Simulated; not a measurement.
Run report: CH$_{4}$AlCl$_{3}$, geometry relaxation

System: CH$_{4}$AlCl$_{3}$.
Method: RKS PBE0-D4/def2-SVP.

The input holds or restrains some coordinates. Forces given for the steps count only the free coordinates. Figures and captions count atoms from 1; the log counts them from 0 in places.

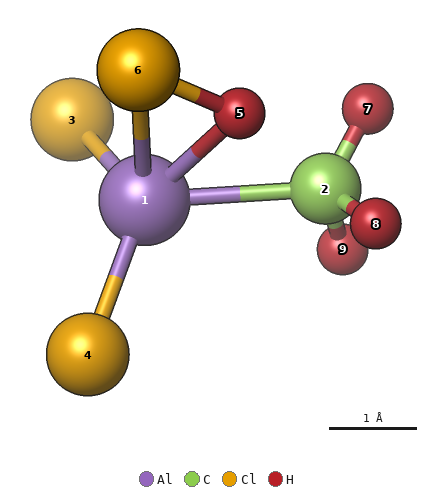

*The input geometry (ball-and-stick view, seen at a tilt; atoms are numbered from 1 in the order of the input). Sticks mark near contacts.*

Bond lengths as drawn: Al–C 2.09 Å, Al–Cl 2.04 to 2.30 Å, Al–H 1.83 Å, Cl–H 1.44 Å and C–H 1.09 to 1.10 Å.

Input file:
```yaml
crystal:
  periodic: [false, false, false]
  atoms:
    - {symbol: Al, position_ang: [-0.799700, 0.614500, -0.312900]}
    - {symbol: C, position_ang: [0.457400, -0.949900, 0.282700]}
    - {symbol: Cl, position_ang: [-1.263400, 0.515700, -2.294600]}
    - {symbol: Cl, position_ang: [-2.149000, 1.110500, 1.131200]}
    - {symbol: H, position_ang: [0.976000, 0.670700, 0.136200]}
    - {symbol: Cl, position_ang: [0.958300, 2.085400, -0.113600]}
    - {symbol: H, position_ang: [1.260900, -1.286900, -0.376600]}
    - {symbol: H, position_ang: [0.835100, -0.992900, 1.307200]}
    - {symbol: H, position_ang: [-0.275700, -1.767100, 0.240400]}
basis:
  gaussian: {orbitals: def2-SVP}
hamiltonian: {xc: pbe0, dispersion: d4}
relax: {f_tol: 0.04, max_steps: 150, escape_saddle: false, constraints: [{distance: [0, 5]}, {distance: [1, 4]}, {distance: [0, 1]}, {distance: [4, 5]}]}
```

Launch command:
```bash
dft run in.yaml --threads 8 --pin off --events-out ev --progress --plain --max-ram 19148MiB
```

The program's output:
```
Functional definition: PBE0
  name "PBE0"
  cite "Adamo & Barone, J. Chem. Phys. 110, 6158 (1999) doi:10.1063/1.478522"
  cite "Perdew, Burke & Ernzerhof, Phys. Rev. Lett. 77, 3865 (1996) doi:10.1103/PhysRevLett.77.3865"
  parent pbe
  parameter a = 0.25
  parameter kappa = 0.804
  parameter beta = 0.06672455060314922
  exchange = (1 - a)*pbe_x(kappa = kappa, mu = beta*pi^2/3) + a*exact_x
  correlation = pbe_c(beta = beta)
1065 factors; integrals over basis functions are off by at most 4.2e-4 eV
mean field evaluation 1: about -45235.1715 eV, gradient 4.3e1 eV
mean field evaluation 2: about -45232.7989 eV, gradient 5.0e1 eV
mean field evaluation 4: about -45239.7613 eV, gradient 1.7e0 eV
mean field evaluation 8: about -45239.7828 eV, gradient 4.8e-2 eV
mean field evaluation 16: about -45239.7828 eV, gradient 2.3e-5 eV
mean field -45239.78279721 eV, -1662.5313531713 hartree, gradient 2.3e-5 eV, S^2 0.000000; 0 other end points of the search recorded, 0 dependent functions left out
the calculation of the forces begins
reference -45239.78282462 eV, -1662.5313541788 hartree; 37, 37 occupied and 69, 69 virtual orbitals, 1065 factors
relax step   1: F+E_penalty+E_count = -45240.02119190 eV  Δ(F+E_penalty+E_count) = +0.000e0 eV  max|allowed force component| = 1.191e0 eV/Å  Δτ_max = 0.0000 Å  (25 SCF iters, accepted)
  distance Al 0 - Cl 5 held at 2.300833 Å   reaction = -2.6545e-1 eV/Å
  distance C 1 - H 4 held at 1.707850 Å   reaction = +2.5276e-1 eV/Å
  distance Al 0 - C 1 held at 2.093415 Å   reaction = +9.1759e-1 eV/Å
  distance H 4 - Cl 5 held at 1.436694 Å   reaction = -2.6907e-1 eV/Å
these checks for a lower state are left out or cut short: starts, cluster_reference, orbital_swaps, neighbouring_geometries, increment
1065 factors; integrals over basis functions are off by at most 4.7e-4 eV
mean field -45239.91603860 eV, -1662.5362497020 hartree, gradient 1.0e-5 eV, S^2 0.000000; 0 other end points of the search recorded, 0 dependent functions left out
the calculation of the forces begins
reference -45239.91606616 eV, -1662.5362507148 hartree; 37, 37 occupied and 69, 69 virtual orbitals, 1065 factors
relax step   2: F+E_penalty+E_count = -45240.14995372 eV  Δ(F+E_penalty+E_count) = -1.288e-1 eV  max|allowed force component| = 1.554e-1 eV/Å  Δτ_max = 0.1015 Å  (27 SCF iters, accepted)
  distance Al 0 - Cl 5 held at 2.300833 Å   reaction = -5.1574e-1 eV/Å
  distance C 1 - H 4 held at 1.707850 Å   reaction = +2.8798e-1 eV/Å
  distance Al 0 - C 1 held at 2.093415 Å   reaction = +5.5886e-1 eV/Å
  distance H 4 - Cl 5 held at 1.436694 Å   reaction = -1.7028e-1 eV/Å
these checks for a lower state are left out or cut short: starts, cluster_reference, orbital_swaps, neighbouring_geometries, increment
1065 factors; integrals over basis functions are off by at most 4.6e-4 eV
mean field -45239.91809188 eV, -1662.5363251587 hartree, gradient 8.7e-6 eV, S^2 0.000000; 0 other end points of the search recorded, 0 dependent functions left out
the calculation of the forces begins
reference -45239.91811941 eV, -1662.5363261703 hartree; 37, 37 occupied and 69, 69 virtual orbitals, 1065 factors
relax step   3: F+E_penalty+E_count = -45240.15243052 eV  Δ(F+E_penalty+E_count) = -2.477e-3 eV  max|allowed force component| = 2.587e-2 eV/Å  Δτ_max = 0.0125 Å  (24 SCF iters, accepted)
  distance Al 0 - Cl 5 held at 2.300833 Å   reaction = -5.0267e-1 eV/Å
  distance C 1 - H 4 held at 1.707850 Å   reaction = +3.4793e-1 eV/Å
  distance Al 0 - C 1 held at 2.093415 Å   reaction = +6.0876e-1 eV/Å
  distance H 4 - Cl 5 held at 1.436694 Å   reaction = -1.4127e-1 eV/Å
1065 factors; integrals over basis functions are off by at most 4.6e-4 eV
mean field evaluation 32: about -45235.3498 eV, gradient 4.3e1 eV
```

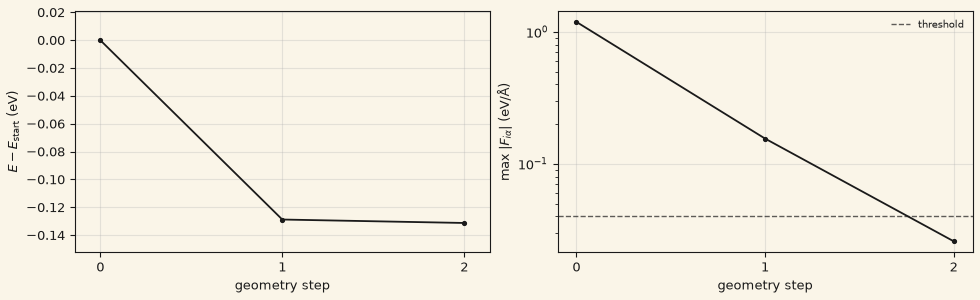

*Progress of the restrained relaxation, step by step (the first geometry is step 0 here and step 1 in the log).*

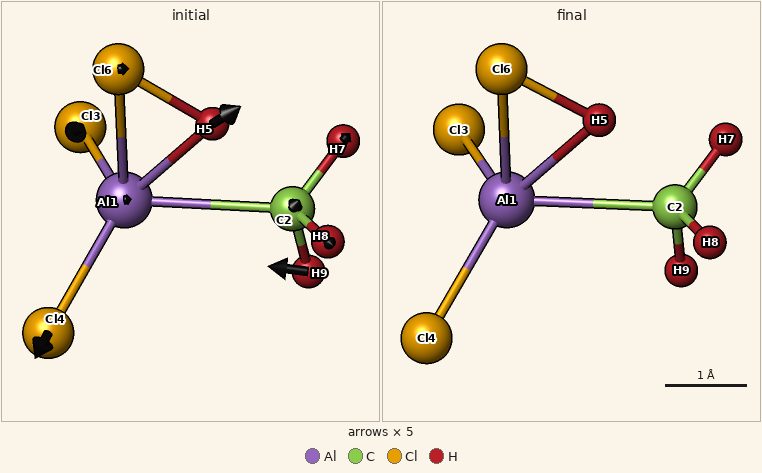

*Before (left) and after (right) the restrained relaxation, at one scale (ball-and-stick view, seen at a tilt). The black arrows give the displacements, magnified 5 times.*

Over 2 geometry steps the energy falls by 0.131 eV. The largest force component goes from 1.2 to 0.026 eV/Å. The largest moves after the best rigid fit, 0.10 Å, are those of H5 and H9. Largest moves by element: H 0.10 Å, Cl 0.08 Å, C 0.04 Å, Al 0.02 Å. Among the contacts that change: Al1–H5 1.832 → 1.918 Å, Al1–Cl3 2.038 → 2.102 Å, C2–H9 1.099 → 1.109 Å, C2–H7 1.093 → 1.101 Å. Among the angles that change: Al1–C2–H9 98.3° → 91.1°, Cl3–Al1–Cl4 123.4° → 119.8°, Al1–Cl6–H5 52.8° → 56.2°. (Atoms are counted from 1 in the order of the input.)

```
mean field -45239.91809188 eV, -1662.5363251587 hartree, gradient 8.7e-6 eV, S^2 0.000000; 1 other end points of the search recorded, 0 dependent functions left out
the calculation of the forces begins
reference -45239.91811941 eV, -1662.5363261703 hartree; 37, 37 occupied and 69, 69 virtual orbitals, 1065 factors
Total energy: -45240.15245805 eV, -1662.5449379566 hartree
Atom 0 at    -0.784901     0.602957    -0.307445 Å, force    -0.018539    -0.773619     0.128545 eV/Å
Atom 1 at     0.494210    -0.942539     0.290639 Å, force    -0.260759     0.769858    -0.201923 eV/Å
Atom 2 at    -1.331570     0.492533    -2.333854 Å, force     0.007626     0.001482     0.025868 eV/Å
Atom 3 at    -2.228779     1.094597     1.138530 Å, force     0.018556    -0.006147    -0.017833 eV/Å
Atom 4 at     1.073180     0.659172     0.163879 Å, force    -0.117349    -0.469808     0.051549 eV/Å
Atom 5 at     0.978244     2.067267    -0.105096 Å, force     0.370893     0.453605     0.017199 eV/Å
Atom 6 at     1.281706    -1.296649    -0.392176 Å, force    -0.010716     0.001363    -0.006344 eV/Å
Atom 7 at     0.846101    -0.994891     1.332423 Å, force    -0.012123     0.002748     0.000164 eV/Å
Atom 8 at    -0.328291    -1.682447     0.213101 Å, force     0.022411     0.020518     0.002776 eV/Å
Dipole moment:     0.583958    -0.200735     0.186009 e Å
```

Trajectory as extended XYZ (Å, eV, eV/Å), 3 frames, from step=1 to step=3:
```
9
Properties=species:S:1:pos:R:3:forces:R:3 step=1 energy=-45240.02119
Al   -0.7997    0.6145   -0.3129    0.6540  -1.0993   0.3606
C     0.4574   -0.9499    0.2827    0.0203   0.8406  -0.1413
Cl   -1.2634    0.5157   -2.2946   -0.3689  -0.0500  -1.1912
Cl   -2.1490    1.1105    1.1312   -0.8886   0.2993   0.8222
H     0.9760    0.6707    0.1362    0.3435  -0.5668   0.1887
Cl    0.9583    2.0854   -0.1136    0.3724   0.3585   0.0336
H     1.2609   -1.2869   -0.3766    0.2445   0.0349  -0.2885
H     0.8351   -0.9929    1.3072    0.0836   0.1454   0.3380
H    -0.2757   -1.7671    0.2404   -0.4607   0.0374  -0.1221
9
Properties=species:S:1:pos:R:3:forces:R:3 step=2 energy=-45240.14995
Al   -0.7870    0.6018   -0.3075   -0.1096  -0.7372   0.0974
C     0.4941   -0.9421    0.2904   -0.3282   0.6648  -0.1993
Cl   -1.3251    0.4943   -2.3439    0.0230   0.0033   0.1554
Cl   -2.2279    1.1004    1.1496    0.0941  -0.0445  -0.1177
H     1.0672    0.6615    0.1618   -0.0909  -0.4808   0.0596
Cl    0.9734    2.0698   -0.1070    0.3649   0.4510   0.0165
H     1.2846   -1.2999   -0.3860   -0.0202   0.0128  -0.0600
H     0.8506   -0.9997    1.3298   -0.0444   0.0283   0.0368
H    -0.3301   -1.6860    0.2127    0.1113   0.1023   0.0113
9
Properties=species:S:1:pos:R:3:forces:R:3 step=3 energy=-45240.15243
Al   -0.7849    0.6030   -0.3074   -0.0185  -0.7736   0.1285
C     0.4942   -0.9425    0.2906   -0.2608   0.7699  -0.2019
Cl   -1.3316    0.4925   -2.3339    0.0076   0.0015   0.0259
Cl   -2.2288    1.0946    1.1385    0.0186  -0.0061  -0.0178
H     1.0732    0.6592    0.1639   -0.1173  -0.4698   0.0515
Cl    0.9782    2.0673   -0.1051    0.3709   0.4536   0.0172
H     1.2817   -1.2966   -0.3922   -0.0107   0.0014  -0.0063
H     0.8461   -0.9949    1.3324   -0.0121   0.0027   0.0002
H    -0.3283   -1.6824    0.2131    0.0224   0.0205   0.0028
```

Key numbers:

| quantity | value |
| --- | --- |
| outcome | converged under the restraints of the input |
| total energy | −45240.1525 eV |
| mean-field energy | −45239.9181 eV |
| dispersion energy | −0.2343 eV |
| SCF solution under orbital rotations | stable |
| largest force (length of the vector) at the end, held atoms and coordinates included | 0.838 eV/Å |
| dipole moment | 3.10 D |
| hardware | 8 threads of Arm Neoverse V2, 23 GiB of memory available, shared host |
| wall time | 3.1 s (CPU time 20 s) |
| peak memory | 0.26 GiB |
